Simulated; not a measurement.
**Single-point calculation of Co**

Co (2 atoms in the cell), computed with DFT, PBE, dispersion d3bj, plane waves, PAW, spin-polarised.

The structure derives from a Materials Project entry. Figures and captions count atoms from 1; the log counts them from 0 in places.

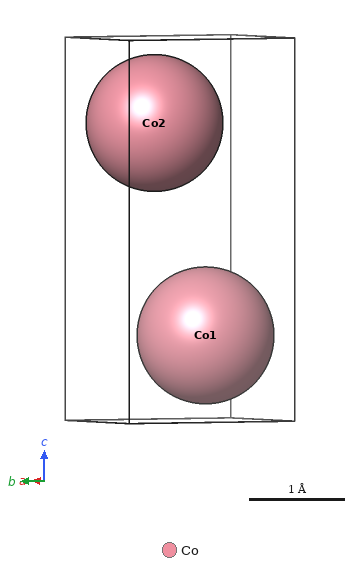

Figure 1. The input geometry (spheres-only view of the cell of the calculation, seen at an oblique angle; atoms are numbered from 1 in the order of the input).

Input file
```yaml
crystal:
  lattice:
    - [2.4921449399, 0.0, 0.0]
    - [-1.2460724699, 2.1582608278, 0.0]
    - [0.0, 0.0, 4.0337444168]
  atoms:
    - { symbol: Co, position: [0.6116384483, 0.3028246452, 0.2205752499], spin: 1.84 }
    - { symbol: Co, position: [0.3883615517, 0.6971753548, 0.7794247501], spin: 1.84 }
basis:
  ecutwfc: "58.8 Ry"
  xc_grid: 2
kpoints:
  mp_grid: { grid: [18, 18, 8] }
hamiltonian:
  xc: pbe
  dispersion: d3bj
scf:
  occupations: { method: gaussian, width: 0.15 }
output:
  forces: true
  eigenvalues: true
  stress: true
magnetization:
  spin_polarized: true
```

Hardware: 1 thread of Intel Xeon (Sapphire Rapids), 32 GiB of memory available, shared host.

Launched with:
```bash
dft run input.yaml --threads 1 --pin off --max-ram 2560MiB --backend cpu --events-out ev --progress --plain --runs-dir out
```

What the program printed
```
Engine: dft, x86_64-unknown-linux-gnu
Pseudopotentials: kind: paw
Pseudopotential: Co, paw, valence charge 17, recommended cutoff 420 eV (normal), Co.paw
Functional definition: PBE
  parameter kappa = 0.804
  parameter beta = 0.06672455060314922
  exchange = pbe_x(kappa = kappa, mu = beta*pi^2/3)
  correlation = pbe_c(beta = beta)
Crystal: 2 atoms, lattice volume = 21.696 Å³
Basis set: ecut = 800.0147556320471 eV, 1099 PW (Γ), exchange–correlation on 48×48×80 points (8 copies of the dense FFT grid, shifted against one another)
Bands: 23, of which v1, the nominal top of the filled ones, is band 17 counted from 1 (16 counted from 0)
Symmetry: 2 space group operations
Space group: P-1 (ITA 2), of the structure as read, at distance tolerance 2.8e-5 Å
Magnetic group: BNS 2.4 (UNI 4), of the structure as read, at distance tolerance 2.8e-5 Å
k-points: 1300 of 2592
Non-local potential: Co, projectors of the file, l = 0: 3, l = 1: 2, l = 2: 3, l = 3: 1
PAW form: soft (Blöchl's): semilocal exchange-correlation on the pseudo side does not see the compensation charge
PAW one-centre angular grid: Co, 590 points (default); XC on 64 Gauss nodes
Initial density: superposition of atomic densities (chi_scale 0.1, normalization cell)
Starting moments: Σ|m| = 3.68 μB on 2 of 2 sites
Initial wavefunctions: pseudopotential atomic-orbital guess
Functional: x = pbe(κ = 0.804, μ = 0.2195149727645171), c = pbe(β = 0.06672455060314922)
SCF iter   1: F=—  HF=-10251.993733 eV  |F-HF|=—  |Δ(HF+E_count)|=         —  Δρ=9.36e-2 (↑4.46e-2 ↓9.36e-2)  dr2=2.48e0  dr2_m=1.43e-1  M=3.383 μB ∫|m|=3.508 μB  β_m=0.30  ethr=3.10e-3  ⟨swp⟩=5.0  Hψ=220684  notcnv=0
Mixer restart at iter 1: flushing history
preconditioner: auto → none  [metal: Δε(μ)=0.000 eV  Ē_g=9.172 eV  σ=0.150 eV  W_gap=0.00  n_scr=8 (ndim 8)  ℏωp=33.8 eV  f_vac=0.000  D(μ)=1.56/eV (n_scr^D=22)  sad-step TF]
SCF iter   2: F=—  HF=-10251.332304 eV  |F-HF|=—  |Δ(HF+E_count)|=   6.61e-1  Δρ=4.33e-2 (↑1.85e-2 ↓4.33e-2)  dr2=3.56e-1  dr2_m=1.55e-1  M=3.444 μB ∫|m|=3.613 μB  β_m=0.37  ethr=3.10e-3  ⟨swp⟩=2.8  Hψ=112627  notcnv=0  defer=3019
SCF iter   3: F=—  HF=-10252.059927 eV  |F-HF|=—  |Δ(HF+E_count)|=   7.28e-1  Δρ=1.92e-2 (↑1.92e-2 ↓1.20e-2)  dr2=1.21e-2  dr2_m=4.22e-2  M=3.386 μB ∫|m|=3.604 μB  β_m=0.46  ethr=1.05e-3  ⟨swp⟩=2.2  Hψ=96506  notcnv=0  defer=3019
SCF iter   4: F=—  HF=-10252.559244 eV  |F-HF|=—  |Δ(HF+E_count)|=   4.99e-1  Δρ=1.65e-2 (↑1.65e-2 ↓7.92e-3)  dr2=7.09e-2  dr2_m=6.77e-3  M=3.321 μB ∫|m|=3.575 μB  β_m=0.46  ethr=3.55e-5  ⟨swp⟩=2.0  Hψ=125130  notcnv=0  defer=2906
SCF iter   5: F=—  HF=-10252.732898 eV  |F-HF|=—  |Δ(HF+E_count)|=   1.74e-1  Δρ=1.13e-2 (↑1.13e-2 ↓7.56e-3)  dr2=4.43e-2  dr2_m=1.87e-3  M=3.284 μB ∫|m|=3.555 μB  β_m=0.73  ethr=3.55e-5  ⟨swp⟩=2.0  Hψ=118947  notcnv=0  defer=2830
SCF iter   6: F=—  HF=-10252.830697 eV  |F-HF|=—  |Δ(HF+E_count)|=   9.78e-2  Δρ=1.31e-3 (↑1.31e-3 ↓9.91e-4)  dr2=1.92e-4  dr2_m=2.20e-4  M=3.239 μB ∫|m|=3.536 μB  β_m=0.87  ethr=3.55e-5  ⟨swp⟩=2.0  Hψ=121687  notcnv=0  defer=2749
SCF iter   7: F=—  HF=-10252.833872 eV  |F-HF|=—  |Δ(HF+E_count)|=   3.17e-3  Δρ=1.89e-4 (↑1.89e-4 ↓1.51e-4)  dr2=3.16e-6  dr2_m=3.15e-6  M=3.231 μB ∫|m|=3.536 μB  β_m=0.88  ethr=5.66e-7  ⟨swp⟩=2.2  Hψ=114265  notcnv=0  defer=2695
SCF iter   8: F=—  HF=-10252.833902 eV  |F-HF|=—  |Δ(HF+E_count)|=   3.03e-5  Δρ=2.16e-4 (↑1.13e-4 ↓2.16e-4)  dr2=1.40e-5  dr2_m=1.06e-6  M=3.230 μB ∫|m|=3.536 μB  β_m=0.88  ethr=9.29e-9  ⟨swp⟩=2.1  Hψ=101817  notcnv=0  defer=2695
SCF iter   9: F=—  HF=-10252.833908 eV  |F-HF|=—  |Δ(HF+E_count)|=   5.81e-6  Δρ=2.66e-5 (↑2.49e-5 ↓2.66e-5)  dr2=3.28e-7  dr2_m=6.83e-9  M=3.230 μB ∫|m|=3.536 μB  β_m=0.83  ethr=9.29e-9  ⟨swp⟩=2.0  Hψ=104268  notcnv=0  defer=2695
SCF iter  10: F=—  HF=-10252.833908 eV  |F-HF|=—  |Δ(HF+E_count)|=   8.98e-8  Δρ=7.70e-6 (↑2.38e-6 ↓7.70e-6)  dr2=1.28e-8  dr2_m=1.82e-9  M=3.230 μB ∫|m|=3.536 μB  β_m=0.90  ethr=9.64e-10  ⟨swp⟩=2.0  Hψ=82352  notcnv=0  defer=2695
SCF iter  11: F=-10252.833908 eV  HF=-10252.833908 eV  |F-HF|=1.02e-8  |Δ(HF+E_count)|=   2.89e-9  Δρ=4.91e-6 (↑4.60e-6 ↓4.91e-6)  dr2=1.09e-8  dr2_m=7.52e-11  M=3.230 μB ∫|m|=3.536 μB  ethr=3.76e-11  ⟨swp⟩=5.2  Hψ=209660  notcnv=0
SCF 1 converged in 11 iterations: F = -10252.833908 eV  dr2 = 1.09e-8
  greatest PAW one-centre occupation: 1.002 electrons in one spin orbital (limit 2), on the Co atom at site 1 (counted from 0), in its partial waves of l = 1
```

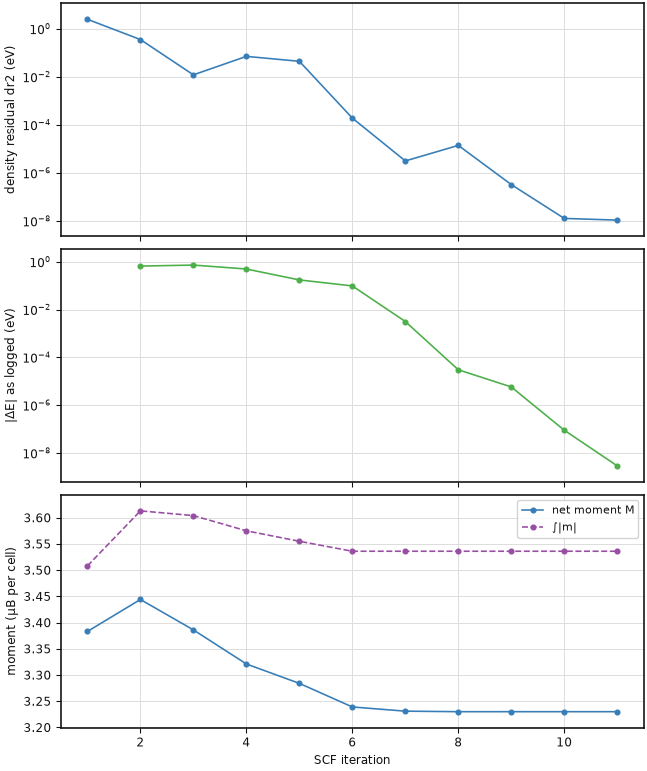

Figure 2. Convergence of the self-consistent field: density residual dr2, size of the energy change and magnetic moment against the SCF iteration. The residual falls unevenly and jumps up by a factor of two or more 2 times on the way down. The net moment goes from 3.4 to 3.2 μB per cell.

```
SCF converged after 11 iterations
Magnetization: 3.2299 μB (18.6149 up, 15.3851 down)
Absolute magnetization: 3.5371 μB (∫|ρ↑−ρ↓|, with the PAW one-centre terms)
Spin contamination: 0.0538 ħ² per cell (⟨S²⟩ above its minimum at these occupations)
Per-site moments (μB) at R_I (Å): [(1.6775247853573907, 0.9144594338475935), (1.677524785357391, 0.9144594338475935)]
Free energy (F): -10252.833908 eV
Harris-Foulkes:  -10252.833908 eV  (|F-HF|=1.02e-8)
Internal energy: -10252.817321 eV  (E = F + TS)
E sigma→0 (E₀):  -10252.825614 eV
Entropy (-TS):   -0.016587 eV (-8.294 meV/atom)
Fermi energy:    18.789581 eV
--- Per-component energies (eV) ---
  E_band       = -489.167828
  E_kinetic    = 909.434888
  E_local      = -5794.684108  (includes V_loc(G=0)·N_el)
  E_nonlocal   = 910.182826
  E_hartree    = 2438.672058
  E_xc         = -318.450101
  E_vxc        = -410.972136  (∫ρ·V_xc dr)
  E_paw        = -3032.093580  (= ΣΔE_a)
  E_vpaw       = -980.462977  (= ΣTr[D̂ρ^β])
  E_aug_tail   = -0.000003  (compensation charges beyond the density's cutoff)
  E_ewald      = -5365.045718
  E_disp       = -0.833584  (pairwise vdW)
  E_smearing   = -0.016587  (= −TS)
  E_closure    = 0.000000  (closes the sum)
  Σ components = -10252.833908   (vs F -10252.833908, Δ=0.00e0)
--- Forces (eV/Å), atoms counted from 1 ---
  atom   1  Co     0.54952694     0.39388379     2.49764094
  atom   2  Co    -0.54952694    -0.39388379    -2.49764094
  max |Σ_I F_I| component: 0.00e0 eV/Å
--- Stress (GPa, compression-positive) ---
       -4.014071      -5.434111       4.175646
       -5.434112       2.929904       3.076719
        4.175642       3.076717      10.727763
  P = ⅓ Tr σ = 3.2145 GPa (32.145 kbar)
--- Band table (eV; the first three rows and the last of 2600) ---
  k-point 0 ↑: bands = ["-77.4065", "-77.3112", "-40.8512", "-40.5415", "-40.4999", "-40.4837", "-40.4168", "-40.4116", "9.6684", "13.3634", "15.7239", "15.8719", "16.0550", "16.1046", "16.4247", "16.7101", "17.1681", "17.5281", "18.3728", "18.8112", "24.6851", "40.1795", "42.2422"]
  k-point 1 ↑: bands = ["-77.4051", "-77.3126", "-40.8417", "-40.5398", "-40.4997", "-40.4842", "-40.4221", "-40.4176", "9.8226", "13.3365", "15.6932", "15.8468", "16.0161", "16.1416", "16.3561", "16.7329", "17.2137", "17.5496", "18.2026", "18.3295", "25.6255", "40.2158", "42.1841"]
  k-point 2 ↑: bands = ["-77.4016", "-77.3162", "-40.8166", "-40.5354", "-40.4995", "-40.4861", "-40.4459", "-40.4224", "10.2718", "13.1928", "15.5829", "15.8305", "15.9333", "16.1367", "16.1620", "16.8323", "17.1285", "17.3567", "17.6257", "18.2104", "27.7230", "39.7367", "40.7330"]
  k-point 1299 ↓: bands = ["-75.2711", "-75.2581", "-38.8498", "-38.8292", "-38.5682", "-38.5096", "-38.4872", "-38.4499", "14.4485", "14.5968", "15.7724", "16.5711", "18.2777", "19.0102", "19.1491", "19.5091", "19.8836", "19.9937", "20.1762", "21.0461", "26.6633", "27.3242", "36.1898"]
```

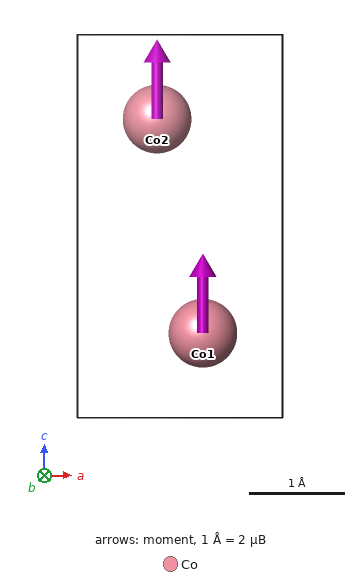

Figure 3. Magnetic moments of the sites as pink arrows (ball-and-stick view of the cell of the calculation, along the b axis; atoms are numbered from 1 in the order of the input); small moments hardly show. The run is collinear, so the axis drawn is arbitrary. Site moments: Co1, Co2 (1.68 μB). They are counted near the atoms and needn't add up to the moment of the cell.

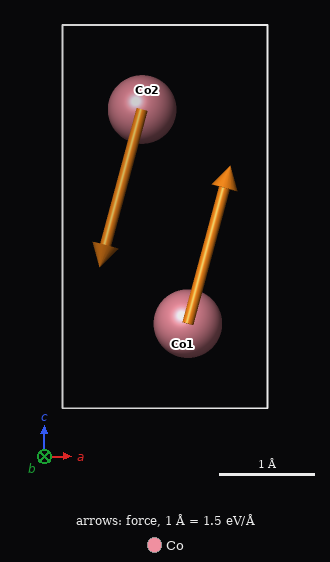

Figure 4. Forces on the atoms as orange arrows (ball-and-stick view of the cell of the calculation, along the b axis; atoms are numbered from 1 in the order of the input). The largest act on Co1, Co2 (2.59 eV/Å). The geometry is not a stationary point of this energy.

Summary

- outcome: converged
- space group (tolerance 0.01 Å): P-1 (2)
- electrons treated: 34
- free energy: −10252.8339 eV
- Fermi energy: 18.790 eV
- gap on the k-point mesh: none (metallic)
- net moment of the cell: 3.23 μB
- integrated absolute moment: 3.54 μB
- pressure: 3.21 GPa
- largest force (length of the vector): 2.588 eV/Å
- wall time: 2.6 min
- peak memory: 2.1 GiB

Settings chosen away from the usual ones: hamiltonian.dispersion set to d3bj; basis.ecutwfc set to 58.8 Ry (from 420); basis.xc_grid set to 2.
